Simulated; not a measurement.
**BSiH₅ (singlet): correlated methods under varied settings at distance B1–H4 along a hydrogen transfer = 1.705 Å**

Aim: run BSiH₅ (singlet) at one geometry under a spread of methods and options, and see what each costs and gives.

The runs use an electronic-structure code, Gaussian basis; the settings change from run to run.

6 further runs of the same task are left out: 1 for a mislabelled method, 4 that didn't finish, 1 set aside as unsound or not needed.

### 1 The system

The geometry derives from fragments relaxed apart (PBE0/def2-TZVP) and kept rigid, so it is no stationary point. A hydrogen atom is moved between rigid fragments.

7 atoms, charge 0, spin multiplicity 1.

Atoms are counted from 1 here; the program's logs count them from 0.

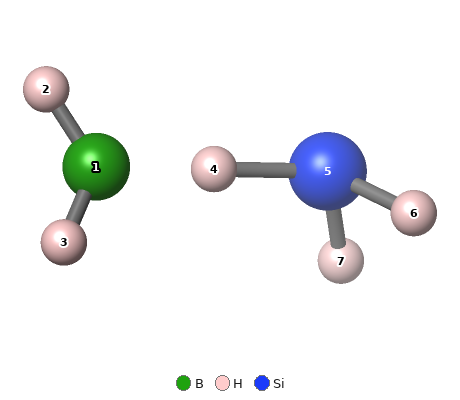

The geometry (boron green, hydrogen pink, silicon blue); atoms are numbered from 1 in the order of the file.

### 2 MRCISD+Q(2,3)/STO-3G

Input file in.yaml:

```yaml
crystal:
  periodic: [false, false, false]
  atoms:
    - {symbol: B, position_ang: [-2.334961, 0.040114, 0.000000]}
    - {symbol: H, position_ang: [-2.931694, 1.073685, 0.000000]}
    - {symbol: H, position_ang: [-2.931694, -0.993457, 0.000000]}
    - {symbol: H, position_ang: [-0.629961, 0.040114, 0.000000]}
    - {symbol: Si, position_ang: [1.015039, 0.040114, 0.000000]}
    - {symbol: H, position_ang: [1.627220, -0.834170, 1.090012]}
    - {symbol: H, position_ang: [1.627220, -0.834170, -1.090012]}
basis:
  gaussian: {orbitals: STO-3G}
correlation: {method: fic_mrcisd_q, electrons: outside_noble_gas, active_space: {window: {electrons: 2, orbitals: 3}, states: [{multiplicity: 1, weights: [1, 1]}]}}
accuracy: high
```

The run is started by

```
$ dft run in.yaml --threads 1 --pin off --events-out ev --progress --plain --max-ram 2393MiB
```

Standard output (excerpt; [...] marks lines left out):

```text
Functional definition: HF
  name "HF"
  cite "Fock, Z. Phys. 61, 126 (1930) doi:10.1007/BF01340294"
  parent pbe
[...]
315 factors; integrals over basis functions are off by at most 1.4e-8 eV
[...]
mean field -8506.88952235 eV, -312.6224237695 hartree, gradient 1.1e-8 eV, S^2 0.000000; 0 other end points of the search recorded, 0 dependent functions left out; unrestricted orbitals would lower it
reference -8506.88952235 eV, -312.6224237695 hartree; 12, 12 occupied and 7, 7 virtual orbitals, 315 factors
state -8507.89232204 eV, -312.6592759786 hartree
state -8506.02295576 eV, -312.5905780346 hartree
contracted CI cycle   1: correlation 0.00000000 eV, 0.0000000000 hartree, residual 1.03e1 eV
contracted CI cycle   2: correlation -2.69117397 eV, -0.0988988193 hartree, residual 1.77e0 eV
contracted CI cycle   3: correlation -2.77560144 eV, -0.1020014715 hartree, residual 3.89e-1 eV
contracted CI cycle   4: correlation -2.77991433 eV, -0.1021599673 hartree, residual 1.30e-1 eV
contracted CI cycle   5: correlation -2.78036914 eV, -0.1021766813 hartree, residual 4.12e-2 eV
contracted CI cycle   6: correlation -2.78041584 eV, -0.1021783974 hartree, residual 1.28e-2 eV
contracted CI cycle   7: correlation -2.78042007 eV, -0.1021785531 hartree, residual 4.51e-3 eV
contracted CI cycle   8: correlation -2.78042056 eV, -0.1021785708 hartree, residual 1.50e-3 eV
[...]
contracted CI cycle  14: correlation -2.78042062 eV, -0.1021785732 hartree, residual 1.50e-6 eV
contracted CI cycle  15: correlation -2.78042062 eV, -0.1021785732 hartree, residual 4.60e-7 eV
state -8507.89232204 eV, -312.6592759786 hartree; corrected -8510.89865724 eV, -312.7697567593 hartree
contracted CI cycle   1: correlation 0.00000000 eV, 0.0000000000 hartree, residual 1.03e1 eV
contracted CI cycle   2: correlation -2.78761037 eV, -0.1024427917 hartree, residual 1.90e0 eV
contracted CI cycle   3: correlation -2.88730419 eV, -0.1061064719 hartree, residual 4.60e-1 eV
contracted CI cycle   4: correlation -2.89415968 eV, -0.1063584065 hartree, residual 1.38e-1 eV
contracted CI cycle   5: correlation -2.89473054 eV, -0.1063793853 hartree, residual 4.03e-2 eV
contracted CI cycle   6: correlation -2.89477794 eV, -0.1063811270 hartree, residual 1.34e-2 eV
contracted CI cycle   7: correlation -2.89478296 eV, -0.1063813117 hartree, residual 4.57e-3 eV
contracted CI cycle   8: correlation -2.89478356 eV, -0.1063813338 hartree, residual 1.45e-3 eV
contracted CI cycle   9: correlation -2.89478363 eV, -0.1063813361 hartree, residual 4.83e-4 eV
contracted CI cycle  10: correlation -2.89478363 eV, -0.1063813363 hartree, residual 1.42e-4 eV
contracted CI cycle  11: correlation -2.89478363 eV, -0.1063813364 hartree, residual 4.71e-5 eV
contracted CI cycle  12: correlation -2.89478363 eV, -0.1063813364 hartree, residual 1.30e-5 eV
contracted CI cycle  13: correlation -2.89478363 eV, -0.1063813364 hartree, residual 4.28e-6 eV
state -8506.02295576 eV, -312.5905780346 hartree; corrected -8509.17858771 eV, -312.7065453700 hartree
Total energy: -8510.03862248 eV, -312.7381510646 hartree
```

It took 0.51 s on 1 thread of Arm Neoverse V1, shared host.

From the report: 5 determinants; active occupations (of the averaged states) 1.24, 0.50, 0.26.

### 3 CISD/def2-mTZVP

in.yaml: that of step 2 with these lines changed.

```diff
@@ -11,4 +11,4 @@
 basis:
-  gaussian: {orbitals: STO-3G}
-correlation: {method: fic_mrcisd_q, electrons: outside_noble_gas, active_space: {window: {electrons: 2, orbitals: 3}, states: [{multiplicity: 1, weights: [1, 1]}]}}
+  gaussian: {orbitals: def2-mTZVP}
+correlation: {active_space: {ras: {orbitals: [6, 0, 44], electrons: 12, max_holes: 2, max_particles: 2}, fixed_orbitals: true}}
 accuracy: high
```

Same command.

Standard output:

```text
Functional definition: HF
  name "HF"
  cite "Fock, Z. Phys. 61, 126 (1930) doi:10.1007/BF01340294"
  parent pbe
  exchange = exact_x
  correlation = 0
1107 factors; integrals over basis functions are off by at most 1.0e-8 eV
mean field evaluation 1: about -8606.6268 eV, gradient 1.4e1 eV
mean field evaluation 2: about -8606.6267 eV, gradient 1.4e1 eV
mean field evaluation 4: about -8607.8450 eV, gradient 1.7e0 eV
mean field evaluation 8: about -8607.8653 eV, gradient 3.0e-4 eV
mean field evaluation 16: about -8600.0263 eV, gradient 5.2e-1 eV
mean field evaluation 32: about -8606.8867 eV, gradient 1.3e1 eV
mean field -8607.86528840 eV, -316.3332147281 hartree, gradient 2.8e-8 eV, S^2 0.000000; 3 other end points of the search recorded, 0 dependent functions left out
reference -8607.86528840 eV, -316.3332147281 hartree; 12, 12 occupied and 44, 44 virtual orbitals, 1107 factors
state -8612.89814051 eV, -316.5181686316 hartree
Total energy: -8612.89814051 eV, -316.5181686316 hartree
```

It took 2.2 s on 1 thread of Arm Neoverse V1, shared host.

From the report: 53,473 determinants.

### 4 BCCD on RHF/cc-pVDZ

in.yaml: that of step 3 with these lines changed.

```diff
@@ -11,4 +11,5 @@
 basis:
-  gaussian: {orbitals: def2-mTZVP}
-correlation: {active_space: {ras: {orbitals: [6, 0, 44], electrons: 12, max_holes: 2, max_particles: 2}, fixed_orbitals: true}}
-accuracy: high
+  gaussian: {orbitals: cc-pVDZ}
+magnetization: {spin_polarized: false}
+correlation: {method: bccd, electrons: all, diis_vectors: 4}
+output: {forces: true}
```

Launched as before.

Standard output (excerpt; [...] marks lines left out):

```text
Functional definition: HF
  name "HF"
  cite "Fock, Z. Phys. 61, 126 (1930) doi:10.1007/BF01340294"
  parent pbe
[...]
531 factors; integrals over basis functions are off by at most 1.8e-3 eV
[...]
mean field -8607.82555602 eV, -316.3317545900 hartree, gradient 1.1e-6 eV, S^2 0.000000; 0 other end points of the search recorded, 0 dependent functions left out; unrestricted orbitals would lower it
reference -8607.82555602 eV, -316.3317545900 hartree; 12, 12 occupied and 45, 45 virtual orbitals, 531 factors
second order -5.66504768 eV of doubles, -0.00000000 eV of singles
cycle   1  -6.63395190 eV  change   -9.7e-1 eV  update   9.2e-2
[...]
cycle  16  -7.06278351 eV  change    1.5e-6 eV  update   1.8e-6
[...]
Total energy: -8614.88833953 eV, -316.5913070965 hartree
Atom 0 at    -2.334961     0.040114     0.000000 Å, force     1.559096    -0.613021     0.000000 eV/Å
Atom 1 at    -2.931694     1.073685     0.000000 Å, force     0.333578     0.499929     0.000000 eV/Å
Atom 2 at    -2.931694    -0.993457     0.000000 Å, force     0.091741    -0.384144    -0.000000 eV/Å
Atom 3 at    -0.629961     0.040114     0.000000 Å, force    -2.821440     0.241725    -0.000000 eV/Å
Atom 4 at     1.015039     0.040114     0.000000 Å, force     1.782814     0.455071     0.000000 eV/Å
Atom 5 at     1.627220    -0.834170     1.090012 Å, force    -0.472895    -0.099780     0.199262 eV/Å
Atom 6 at     1.627220    -0.834170    -1.090012 Å, force    -0.472894    -0.099780    -0.199262 eV/Å
Dipole moment:    -0.477409     0.025018    -0.000000 e Å
```

Run time: 6 s. Hardware: 1 thread of Arm Neoverse V1, shared host.

From the report: correlation -7.0628 eV; largest double amplitude 0.19.

### 5 CISD/def2-SVP

in.yaml: that of step 4 with these lines changed.

```diff
@@ -11,5 +11,6 @@
 basis:
-  gaussian: {orbitals: cc-pVDZ}
-magnetization: {spin_polarized: false}
-correlation: {method: bccd, electrons: all, diis_vectors: 4}
+  gaussian: {orbitals: def2-SVP}
+hamiltonian: {pseudopotentials: {relativity: none}}
+correlation: {active_space: {ras: {orbitals: [12, 0, 45], electrons: 24, max_holes: 2, max_particles: 2}, fixed_orbitals: true}}
+scf: {lower_state_search: light}
 output: {forces: true}
```

The command is unchanged.

Standard output (excerpt; [...] marks lines left out):

```text
Functional definition: HF
  name "HF"
  cite "Fock, Z. Phys. 61, 126 (1930) doi:10.1007/BF01340294"
  parent pbe
[...]
577 factors; integrals over basis functions are off by at most 1.4e-3 eV
[...]
mean field -8604.73369423 eV, -316.2181307651 hartree, gradient 2.6e-6 eV, S^2 0.000000; 0 other end points of the search recorded, 0 dependent functions left out
reference -8604.73369423 eV, -316.2181307651 hartree; 12, 12 occupied and 45, 45 virtual orbitals, 577 factors
state -8611.05466869 eV, -316.4504222920 hartree
[...]
Total energy: -8611.05466869 eV, -316.4504222920 hartree
Atom 0 at    -2.334961     0.040114     0.000000 Å, force     1.749350    -0.640199     0.000000 eV/Å
Atom 1 at    -2.931694     1.073685     0.000000 Å, force     0.453224     0.351085    -0.000000 eV/Å
Atom 2 at    -2.931694    -0.993457     0.000000 Å, force     0.198837    -0.234933     0.000000 eV/Å
Atom 3 at    -0.629961     0.040114     0.000000 Å, force    -3.313726     0.210118    -0.000000 eV/Å
Atom 4 at     1.015039     0.040114     0.000000 Å, force     2.119898     0.349709     0.000000 eV/Å
Atom 5 at     1.627220    -0.834170     1.090012 Å, force    -0.603792    -0.017890     0.045058 eV/Å
Atom 6 at     1.627220    -0.834170    -1.090012 Å, force    -0.603792    -0.017890    -0.045058 eV/Å
Dipole moment:    -0.533801     0.001564    -0.000000 e Å
```

Wall time 17 s (1 thread of Arm Neoverse V1, shared host); peak memory 0.44 GiB.

From the report: 221,341 determinants.

### 6 The runs in one table

| level | correlated | functions | energy (eV) | time |
| --- | --- | --- | --- | --- |
| MRCISD+Q(2,3)/STO-3G (mean of several states) | outside noble gas | 19 | -8510.0386 | 0.51 s |
| CISD/def2-mTZVP | outside noble gas | 56 | -8612.8981 | 2.2 s |
| BCCD on RHF/cc-pVDZ | all | 57 | -8614.8883 | 6 s |
| CISD/def2-SVP | all | 57 | -8611.0547 | 17 s |

### 7 Outcome

| quantity | value |
| --- | --- |
| runs | 4 |
| quickest | MRCISD+Q(2,3)/STO-3G (mean of several states), 0.51 s |
| slowest | CISD/def2-SVP, 17 s |

**Reading.** Total energies in different bases, with other cores or another treatment of relativity can't be set against each other. CISD/def2-SVP took 33 times as long as MRCISD+Q(2,3)/STO-3G (mean of several states); the jobs differ in more than the method.
